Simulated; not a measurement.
## Run report: W$_{15}$S$_{32}$ (charge −1), geometry relaxation (part 1 of 3)

System: W$_{15}$S$_{32}$ (defect cell, 47 atoms in the cell, total charge −1).
Method: DFT PBE, scalar-relativistic, plane waves, PAW, spin-polarised.

The structure derives from a Materials Project entry. It belongs to a series of runs on one base structure; here: W vacancy (site a), charge -1, atoms relaxed at the host's cell, started again with a moment of 3 μB.

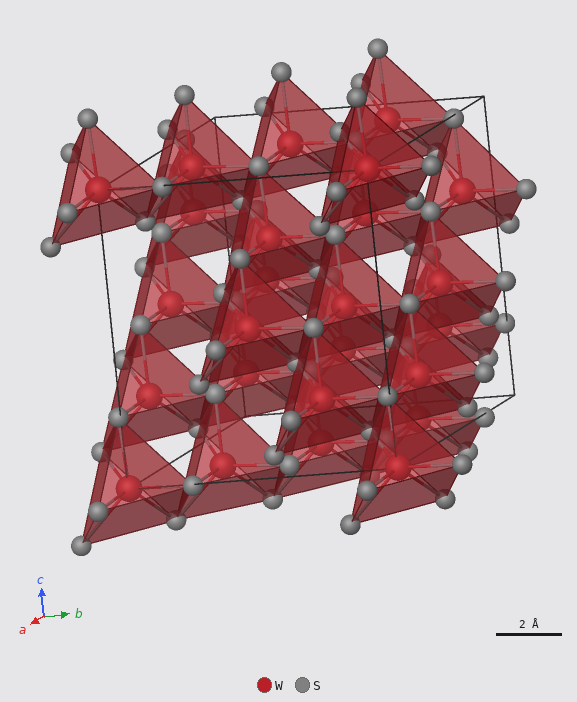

**Figure 1.** The structure as given in the input (polyhedral view of the cell of the calculation, seen slightly off an axis; polyhedra are completed across the faces of the cell). An atom can appear more than once, as a periodic image.

**Input file**
```yaml
crystal:
  lattice:
    - [0.0, 7.3617871071, -7.4744493696]
    - [6.375494652, -3.6808935536, -7.4744493696]
    - [-6.375494652, -3.6808935536, -7.4744493696]
  atoms:
    - { symbol: W, position: [0.2518381185, 1.0016113442, 0.7445020781] }
    - { symbol: W, position: [0.4992038652, 0.7492038652, 0.7495854972] }
    - { symbol: W, position: [0.9945020781, 0.5018381185, 0.5016113442] }
    - { symbol: W, position: [0.7516113442, 0.5018381185, 0.7445020781] }
    - { symbol: W, position: [0.2518381185, 0.2445020781, 0.5016113442] }
    - { symbol: W, position: [0.5011531707, 0.9984249788, 0.4984249788] }
    - { symbol: W, position: [0.9995854972, 0.7492038652, 0.2492038652] }
    - { symbol: W, position: [0.7484249788, 0.7511531707, 0.4984249788] }
    - { symbol: W, position: [0.2488520676, 0.4988520676, 0.2502558782] }
    - { symbol: W, position: [0.4992038652, 0.2495854972, 0.2492038652] }
    - { symbol: W, position: [0.9945020781, 1.0016113442, 1.0018381185] }
    - { symbol: W, position: [0.7484249788, 0.9984249788, 0.2511531707] }
    - { symbol: W, position: [0.2488520676, 0.7502558782, 0.9988520676] }
    - { symbol: W, position: [0.5002558782, 0.4988520676, 0.9988520676] }
    - { symbol: W, position: [0.7516113442, 0.2445020781, 1.0018381185] }
    - { symbol: S, position: [0.5953081966, 0.8453081966, 0.3453081966] }
    - { symbol: S, position: [0.8449424299, 0.5982169595, 0.3446585269] }
    - { symbol: S, position: [0.0951593628, 0.3451593628, 0.3501242938] }
    - { symbol: S, position: [0.5946585269, 0.0949424299, 0.0982169595] }
    - { symbol: S, position: [0.3482169595, 0.0949424299, 0.3446585269] }
    - { symbol: S, position: [0.8449424299, 0.8446585269, 0.0982169595] }
    - { symbol: S, position: [0.096181425, 0.5957624175, 0.0957624175] }
    - { symbol: S, position: [0.6001242938, 0.3451593628, 0.8451593628] }
    - { symbol: S, position: [0.3457624175, 0.346181425, 0.0957624175] }
    - { symbol: S, position: [0.8429646409, 0.0929646409, 0.8523316239], spin: 0.5 }
    - { symbol: S, position: [0.0951593628, 0.8501242938, 0.8451593628] }
    - { symbol: S, position: [0.5946585269, 0.5982169595, 0.5949424299] }
    - { symbol: S, position: [0.3457624175, 0.5957624175, 0.846181425] }
    - { symbol: S, position: [0.8429646409, 0.3523316239, 0.5929646409], spin: 0.5 }
    - { symbol: S, position: [0.1023316239, 0.0929646409, 0.5929646409], spin: 0.5 }
    - { symbol: S, position: [0.3482169595, 0.8446585269, 0.5949424299] }
    - { symbol: S, position: [0.7367001743, 0.9867001743, 0.4867001743] }
    - { symbol: S, position: [0.9850266251, 0.7383087239, 0.4847985552] }
    - { symbol: S, position: [0.2334904556, 0.4834904556, 0.4884983451] }
    - { symbol: S, position: [0.7347985552, 0.2350266251, 0.2383087239] }
    - { symbol: S, position: [0.4883087239, 0.2350266251, 0.4847985552] }
    - { symbol: S, position: [0.9850266251, 0.9847985552, 0.2383087239] }
    - { symbol: S, position: [0.2363321631, 0.7359457353, 0.2359457353] }
    - { symbol: S, position: [0.7384983451, 0.4834904556, 0.9834904556] }
    - { symbol: S, position: [0.4859457353, 0.4863321631, 0.2359457353] }
    - { symbol: S, position: [0.982758659, 0.232758659, 0.9920755927], spin: 0.5 }
    - { symbol: S, position: [0.2334904556, 0.9884983451, 0.9834904556] }
    - { symbol: S, position: [0.7347985552, 0.7383087239, 0.7350266251] }
    - { symbol: S, position: [0.4859457353, 0.7359457353, 0.9863321631] }
    - { symbol: S, position: [0.982758659, 0.4920755927, 0.732758659], spin: 0.5 }
    - { symbol: S, position: [0.2420755927, 0.232758659, 0.732758659], spin: 0.5 }
    - { symbol: S, position: [0.4883087239, 0.9847985552, 0.7350266251] }
  host:
    lattice:
      - [1.593873663, 0.9202233884, 7.4744493696]
      - [-1.593873663, 0.9202233884, 7.4744493696]
      - [0.0, -1.8404467768, 7.4744493696]
    atoms:
      - { symbol: W, position: [0.0006774491, 0.0006774491, 0.0006774491] }
      - { symbol: S, position: [0.4040742703, 0.4040742703, 0.4040742703] }
      - { symbol: S, position: [0.2639482806, 0.2639482806, 0.2639482806] }
total_charge: -1
basis:
  ecutwfc: 420
  xc_grid: 2
kpoints:
  mp_grid: { grid: [2, 2, 2], shift: [0.0, 0.0, 0.0] }
hamiltonian:
  xc: pbe
scf:
  occupations: { method: gaussian, width: 0.01 }
output:
  forces: true
  stress: false
  eigenvalues: true
  populations: true
  charged_corrections:
    defect_position: [0.99932255, 0.24932255, 0.74932255]
    epsilon: [[11.5894, 0.0, 0.0], [0.0, 11.5894, 0.0], [0.0, 0.0, 3.2073]]
  write_density: true
  write_potential: true
  elf: true
  volumetric_format: npy
magnetization:
  spin_polarized: true
relax:
  adjacent_minimum: "off"
  f_tol: 0.025
  max_steps: 45
```

Hardware: 4 threads of Intel Xeon (Sapphire Rapids), 32 GiB of memory available, shared host.

Launched with:
```bash
dft run input.yaml --threads 4 --pin off --max-ram 10240MiB --backend cpu --events-out ev --progress --plain --runs-dir out
```

**Output**
```
Engine: dft, x86_64-unknown-linux-gnu
Pseudopotentials: kind: paw
Pseudopotential: W, paw, valence charge 14, recommended cutoff 420 eV (normal), W.paw
Pseudopotential: S, paw, valence charge 6, recommended cutoff 420 eV (normal), S.paw
Functional definition: PBE
  parameter kappa = 0.804
  parameter beta = 0.06672455060314922
  exchange = pbe_x(kappa = kappa, mu = beta*pi^2/3)
  correlation = pbe_c(beta = beta)
Crystal: 47 atoms, lattice volume = 1052.441 Å³
Basis set: ecut = 420 eV, 20557 PW (Γ), exchange–correlation on 144×144×144 points (8 copies of the dense FFT grid, shifted against one another)
Bands: 250, of which v1, the nominal top of the filled ones, is band 202 counted from 1 (201 counted from 0)
Symmetry: 6 space group operations
Space group: R3m (ITA 160), of the structure as read, at distance tolerance 1.0e-4 Å
Magnetic group: BNS 160.65 (UNI 1295), of the structure as read, at distance tolerance 1.0e-4 Å
k-points: 4 of 8
Non-local potential: W, projectors of the file, l = 0: 3, l = 1: 2, l = 2: 2, l = 3: 1
Non-local potential: S, projectors of the file, l = 0: 2, l = 1: 2, l = 2: 2
PAW form: soft (Blöchl's): semilocal exchange-correlation on the pseudo side does not see the compensation charge
PAW one-centre angular grid: W, 590 points (default); XC on 64 Gauss nodes
PAW one-centre angular grid: S, 110 points (default); XC on 64 Gauss nodes
Initial density: superposition of atomic densities (chi_scale 0.1, normalization cell)
Starting moments: Σ|m| = 3 μB on 6 of 47 sites
Initial wavefunctions: pseudopotential atomic-orbital guess
Functional: x = pbe(κ = 0.804, μ = 0.2195149727645171), c = pbe(β = 0.06672455060314922)
SCF iter   1: F=—  HF=-184665.221248 eV  |F-HF|=—  |Δ(HF+E_count)|=         —  Δρ=2.33e-2 (↑2.19e-2 ↓2.33e-2)  dr2=2.42e1  dr2_m=1.18e-1  M=1.501 μB ∫|m|=1.632 μB  β_m=0.30  ethr=3.10e-3  ⟨swp⟩=6.5  Hψ=8050  notcnv=0  defer=99
Mixer restart at iter 1: flushing history
preconditioner: auto → Resta (q_TF=auto, 2.325 Å⁻¹)  ε∞=6.0  [insulator: Δε(μ)=0.021 eV  Ē_g=8.588 eV  σ=0.010 eV  W_gap=0.66  n_scr=214 (ndim 8)  ℏωp=19.3 eV  f_vac=0.165  D(μ)=20.37/eV (n_scr^D=100)  ε∞_Penn≈6.0]
spin=Collinear: Resta preconditioning applied to the charge; magnetization (m = ρ↑ − ρ↓) channel mixes plain (no charge-response kernel on spin).
SCF iter   2: F=—  HF=-184663.454740 eV  |F-HF|=—  |Δ(HF+E_count)|=    1.77e0  Δρ=1.49e-2 (↑1.36e-2 ↓1.49e-2)  dr2=8.36e0  dr2_m=7.29e-2  M=1.366 μB ∫|m|=1.484 μB  β_m=0.48  ethr=3.10e-3  ⟨swp⟩=3.0  Hψ=3431  notcnv=0  defer=321
SCF iter   3: F=—  HF=-184663.600197 eV  |F-HF|=—  |Δ(HF+E_count)|=   1.45e-1  Δρ=5.88e-3 (↑5.01e-3 ↓5.88e-3)  dr2=1.34e0  dr2_m=2.33e-2  M=1.000 μB ∫|m|=1.106 μB  β_m=0.66  ethr=2.07e-3  ⟨swp⟩=2.0  Hψ=2960  notcnv=0  defer=321
SCF iter   4: F=—  HF=-184663.676307 eV  |F-HF|=—  |Δ(HF+E_count)|=   7.61e-2  Δρ=1.53e-3 (↑1.30e-3 ↓1.53e-3)  dr2=1.66e-1  dr2_m=2.04e-3  M=1.000 μB ∫|m|=1.058 μB  β_m=0.73  ethr=3.32e-4  ⟨swp⟩=2.9  Hψ=3206  notcnv=0  defer=330
SCF iter   5: F=—  HF=-184663.690382 eV  |F-HF|=—  |Δ(HF+E_count)|=         —  Δρ=1.14e-3 (↑1.14e-3 ↓8.45e-4)  dr2=1.27e-1  dr2_m=5.91e-4  M=1.000 μB ∫|m|=1.068 μB  β_m=0.73  ethr=4.12e-5  ⟨swp⟩=3.0  Hψ=2948  notcnv=0  defer=330
SCF iter   6: F=—  HF=-184663.708690 eV  |F-HF|=—  |Δ(HF+E_count)|=   1.83e-2  Δρ=5.35e-4 (↑4.95e-4 ↓5.35e-4)  dr2=4.20e-2  dr2_m=4.06e-5  M=1.000 μB ∫|m|=1.082 μB  β_m=0.67  ethr=3.16e-5  ⟨swp⟩=3.0  Hψ=2898  notcnv=0  defer=330
SCF iter   7: F=—  HF=-184663.706205 eV  |F-HF|=—  |Δ(HF+E_count)|=   2.48e-3  Δρ=1.74e-4 (↑1.73e-4 ↓1.74e-4)  dr2=4.02e-3  dr2_m=2.46e-5  M=1.000 μB ∫|m|=1.084 μB  β_m=0.84  ethr=1.04e-5  ⟨swp⟩=2.9  Hψ=2073  notcnv=0  defer=330
SCF iter   8: F=—  HF=-184663.708021 eV  |F-HF|=—  |Δ(HF+E_count)|=   1.82e-3  Δρ=1.40e-4 (↑1.40e-4 ↓1.30e-4)  dr2=2.48e-3  dr2_m=2.57e-6  M=1.000 μB ∫|m|=1.089 μB  β_m=0.67  ethr=9.97e-7  ⟨swp⟩=2.0  Hψ=2969  notcnv=0  defer=330
SCF iter   9: F=—  HF=-184663.707919 eV  |F-HF|=—  |Δ(HF+E_count)|=   1.03e-4  Δρ=4.17e-5 (↑4.17e-5 ↓3.42e-5)  dr2=1.20e-4  dr2_m=1.08e-6  M=1.000 μB ∫|m|=1.091 μB  β_m=0.84  ethr=6.16e-7  ⟨swp⟩=2.0  Hψ=2571  notcnv=0  defer=330
SCF iter  10: F=—  HF=-184663.708047 eV  |F-HF|=—  |Δ(HF+E_count)|=   1.29e-4  Δρ=1.53e-5 (↑1.42e-5 ↓1.53e-5)  dr2=1.90e-5  dr2_m=1.25e-7  M=1.000 μB ∫|m|=1.092 μB  β_m=0.88  ethr=2.98e-8  ⟨swp⟩=2.2  Hψ=2995  notcnv=0  defer=330
SCF iter  11: F=-184663.708053 eV  HF=-184663.708059 eV  |F-HF|=5.37e-6  |Δ(HF+E_count)|=   1.15e-5  Δρ=8.23e-6 (↑7.66e-6 ↓8.23e-6)  dr2=8.29e-6  dr2_m=2.44e-8  M=1.000 μB ∫|m|=1.092 μB  ethr=3.88e-9  ⟨swp⟩=17.4  Hψ=19449  notcnv=0
SCF 1 converged in 11 iterations: F = -184663.708053 eV  dr2 = 8.29e-6
  greatest PAW one-centre occupation: 1.000 electrons in one spin orbital (limit 2), on the W atom at site 14 (counted from 0), in its partial waves of l = 0
relax step   1: F+E_penalty+E_count = -184663.70805327 eV  Δ(F+E_penalty+E_count) = +0.000e0 eV  max|allowed force component| = 7.041e-3 eV/Å  Δτ_max = 0.0000 Å  (11 SCF iters, dr2 threshold 1.56e-5 eV, accepted)
Initial density: handed on by an earlier stage of this run
Starting moments: Σ|m| = 3 μB on 6 of 47 sites; this step starts from the density that it was given
Initial wavefunctions: those handed on with the density
iter 1 solved again at ethr=2.00e-9 eV; its pass at ethr=3.10e-3 eV (dr2=8.05e-6 eV) is discarded
SCF iter   1: F=—  HF=-184663.708059 eV  |F-HF|=—  |Δ(HF+E_count)|=         —  Δρ=8.07e-6 (↑7.60e-6 ↓8.07e-6)  dr2=8.05e-6  dr2_m=2.40e-8  M=1.000 μB ∫|m|=1.092 μB  β_m=0.65  ethr=2.00e-9  ⟨swp⟩=1.0  Hψ=4672  notcnv=0
preconditioner: auto → Resta (q_TF=auto, 2.325 Å⁻¹)  ε∞=6.5  [insulator: Δε(μ)=0.077 eV  Ē_g=8.175 eV  σ=0.010 eV  W_gap=0.56  n_scr=214 (ndim 8)  ℏωp=19.3 eV  f_vac=0.184  D(μ)=37.49/eV (n_scr^D=294)  ε∞_Penn≈6.5]
spin=Collinear: Resta preconditioning applied to the charge; magnetization (m = ρ↑ − ρ↓) channel mixes plain (no charge-response kernel on spin).
SCF iter   2: F=—  HF=-184663.708059 eV  |F-HF|=—  |Δ(HF+E_count)|=   8.04e-7  Δρ=6.22e-6 (↑6.22e-6 ↓6.13e-6)  dr2=5.53e-6  dr2_m=7.73e-9  M=1.000 μB ∫|m|=1.092 μB  β_m=0.36  ethr=2.00e-9  ⟨swp⟩=2.0  Hψ=2862  notcnv=0
SCF iter   3: F=—  HF=-184663.708059 eV  |F-HF|=—  |Δ(HF+E_count)|=   5.70e-7  Δρ=2.60e-6 (↑2.43e-6 ↓2.60e-6)  dr2=4.71e-7  dr2_m=7.80e-9  M=1.000 μB ∫|m|=1.092 μB  β_m=0.68  ethr=1.37e-9  ⟨swp⟩=1.8  Hψ=2178  notcnv=0
SCF iter   4: F=-184663.708059 eV  HF=-184663.708060 eV  |F-HF|=3.38e-8  |Δ(HF+E_count)|=   7.22e-7  Δρ=6.44e-7 (↑6.44e-7 ↓5.91e-7)  dr2=5.49e-8  dr2_m=1.44e-10  M=1.000 μB ∫|m|=1.091 μB  ethr=2.48e-11  ⟨swp⟩=8.2  Hψ=14497  notcnv=0
SCF 2 converged in 4 iterations: F = -184663.708059 eV  dr2 = 5.49e-8
relax step   2: F+E_penalty+E_count = -184663.70805949 eV  Δ(F+E_penalty+E_count) = -6.226e-6 eV  max|allowed force component| = 7.181e-3 eV/Å  Δτ_max = 0.0000 Å  (4 SCF iters, accepted)
```

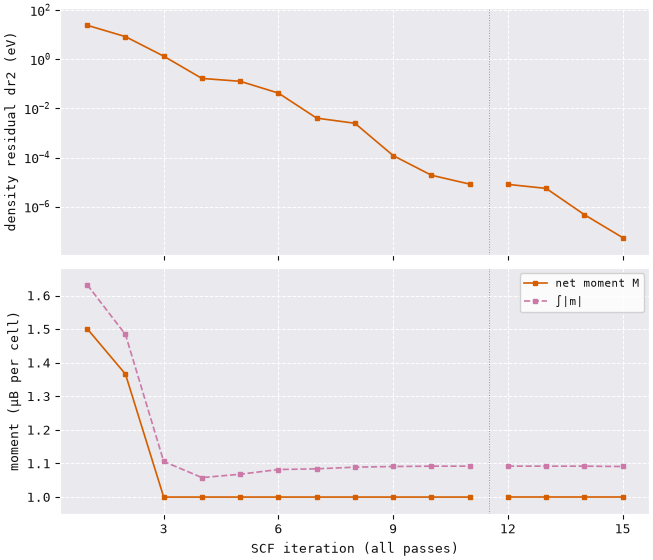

**Figure 2.** Convergence of the self-consistent field: density residual dr2 and magnetic moment against the SCF iteration. The dotted lines part the SCF passes of the relaxation: geometry steps, rejected trials and re-solves on a re-selected basis. The passes take 11 and 4 iterations. The net moment goes from 1.5 to 1.0 μB per cell.

```
SCF converged after 4 iterations
Magnetization: 1.0000 μB (202.0000 up, 201.0000 down)
Absolute magnetization: 1.0929 μB (∫|ρ↑−ρ↓|, with the PAW one-centre terms)
Spin contamination: 0.0042 ħ² per cell (⟨S²⟩ above its minimum at these occupations)
Per-site moments (μB) at R_I (Å): [(0.06947992958498905, 0.978487732387859), (0.0020739525512313123, 0.9941958827595969), (0.06947992958498887, 0.9784877323878592), (0.06947992958498911, 0.9784877323878605), (0.06947992958498901, 0.9784877323878596), (0.005859184245525107, 0.9956970913870649), (0.0020739525512313544, 0.9941958827595975), (0.005859184245525069, 0.9956970913870652), (0.0010475250591284893, 0.9994463344530363), (0.0020739525512311592, 0.9941958827595965), (0.06947992958498911, 0.9784877323878596), (0.005859184245524937, 0.995697091387066), (0.0010475250591285522, 0.9994463344530354), (0.0010475250591284828, 0.9994463344530362), (0.06947992958498916, 0.9784877323878599), (0.0006846681068293048, 0.9956970913870649), (0.0011299892500658492, 0.9941958827595975), (0.004035231221325769, 1.001132076875006), (0.0011299892500658798, 0.9941958827595965), (0.0011299892500658197, 0.9941958827595965), (0.0011299892500657928, 0.9941958827595975), (0.0014228692657382495, 0.998450038837387), (0.004035231221325781, 1.0011320768750063), (0.0014228692657381494, 0.9984500388373856), (0.01828540731378865, 0.9785317433767673), (0.004035231221325782, 1.001132076875005), (0.0011299892500658544, 0.994195882759597), (0.0014228692657382977, 0.9984500388373851), (0.018285407313788526, 0.9785317433767664), (0.018285407313788613, 0.9785317433767671), (0.001129989250065727, 0.9941958827595969), (0.0007929635556391494, 0.9957352716267622), (0.001193607584012322, 0.9942463495819726), (0.00403867791303272, 1.0012368468374195), (0.0011936075840122354, 0.9942463495819737), (0.0011936075840122578, 0.9942463495819737), (0.0011936075840124208, 0.9942463495819737), (0.0014356971261397814, 0.9982615591939108), (0.0040386779130327025, 1.0012368468374193), (0.001435697126139799, 0.9982615591939114), (0.016452240610287196, 0.9784877323878596), (0.004038677913032705, 1.0012368468374198), (0.0011936075840123482, 0.9942463495819742), (0.0014356971261398285, 0.9982615591939117), (0.016452240610287164, 0.9784877323878592), (0.016452240610287126, 0.978487732387859), (0.001193607584012428, 0.9942463495819741)]
Free energy (F): -184663.708059 eV
Harris-Foulkes:  -184663.708060 eV  (|F-HF|=3.38e-8)
Internal energy: -184663.706186 eV  (E = F + TS)
E sigma→0 (E₀):  -184663.707123 eV
Entropy (-TS):   -0.001874 eV (-0.040 meV/atom)
Fermi energy:    8.018113 eV
--- Per-component energies (eV) ---
  E_band       = -4165.615467
  E_kinetic    = 10202.005395
  E_local      = -42050.450523  (includes V_loc(G=0)·N_el)
  E_nonlocal   = 919.164676
  E_hartree    = 17598.711547
  E_xc         = -7125.560288
  E_vxc        = -6397.973309  (∫ρ·V_xc dr)
  E_paw        = -147647.256610  (= ΣΔE_a)
  E_vpaw       = -2035.754214  (= ΣTr[D̂ρ^β])
  E_aug_tail   = -0.000890  (compensation charges beyond the density's cutoff)
  E_ewald      = -16560.319493
  E_smearing   = -0.001874  (= −TS)
  E_closure    = -0.000000  (closes the sum)
  E_deformation_potential = -13.966308  (in the stress; not in F)
  Σ components = -184663.708059   (vs F -184663.708059, Δ=0.00e0)
--- Forces (eV/Å), atoms counted from 1 ---
  atom   1  W      0.00718101     0.00088050     0.00024425
  atom   2  W      0.00413468     0.00238716     0.00002297
  atom   3  W     -0.00282797    -0.00665919     0.00024425
  atom   4  W      0.00435304     0.00577869     0.00024425
  atom   5  W     -0.00718101     0.00088050     0.00024425
  atom   6  W      0.00000000     0.00631304    -0.00015824
  atom   7  W      0.00000000    -0.00477431     0.00002297
  atom   8  W      0.00546726    -0.00315652    -0.00015824
  atom   9  W      0.00273193     0.00157728    -0.00006756
  atom  10  W     -0.00413468     0.00238716     0.00002297
  atom  11  W      0.00282797    -0.00665919     0.00024425
  atom  12  W     -0.00546726    -0.00315652    -0.00015824
  atom  13  W     -0.00273193     0.00157728    -0.00006756
  atom  14  W     -0.00000000    -0.00315456    -0.00006756
  atom  15  W     -0.00435304     0.00577869     0.00024425
  atom  16  S     -0.00000000    -0.00000000    -0.00166912
  atom  17  S      0.00150974     0.00308333    -0.00023970
  atom  18  S     -0.00033113    -0.00019118     0.00230310
  atom  19  S      0.00191537    -0.00284914    -0.00023970
  atom  20  S      0.00342511    -0.00023419    -0.00023970
  atom  21  S     -0.00150974     0.00308333    -0.00023970
  atom  22  S     -0.00000000     0.00411656    -0.00042577
  atom  23  S      0.00000000     0.00038236     0.00230310
  atom  24  S      0.00356504    -0.00205828    -0.00042577
  atom  25  S     -0.00415668    -0.00239986    -0.00166513
  atom  26  S      0.00033113    -0.00019118     0.00230310
  atom  27  S     -0.00191537    -0.00284914    -0.00023970
  atom  28  S     -0.00356504    -0.00205828    -0.00042577
  atom  29  S      0.00415668    -0.00239986    -0.00166513
  atom  30  S     -0.00000000     0.00479972    -0.00166513
  atom  31  S     -0.00342511    -0.00023419    -0.00023970
  atom  32  S      0.00000000     0.00000000     0.00175510
  atom  33  S      0.00135172     0.00292019     0.00035780
  atom  34  S     -0.00043881    -0.00025335    -0.00250653
  atom  35  S      0.00185310    -0.00263071     0.00035780
  atom  36  S      0.00320481    -0.00028947     0.00035780
  atom  37  S     -0.00135172     0.00292019     0.00035780
  atom  38  S     -0.00000000     0.00396341     0.00005526
  atom  39  S     -0.00000000     0.00050670    -0.00250653
  atom  40  S      0.00343241    -0.00198170     0.00005526
  atom  41  S     -0.00400271    -0.00231097     0.00168545
  atom  42  S      0.00043881    -0.00025335    -0.00250653
  atom  43  S     -0.00185310    -0.00263071     0.00035780
  atom  44  S     -0.00343241    -0.00198170     0.00005526
  atom  45  S      0.00400271    -0.00231097     0.00168545
  atom  46  S     -0.00000000     0.00462193     0.00168545
```

Run time: the PBE relaxation behind this (47 atoms in its input) needed 1.7 min on 4 threads of Intel Xeon Platinum 8488C (Sapphire Rapids). The machine was shared with other jobs. The program was a development build.
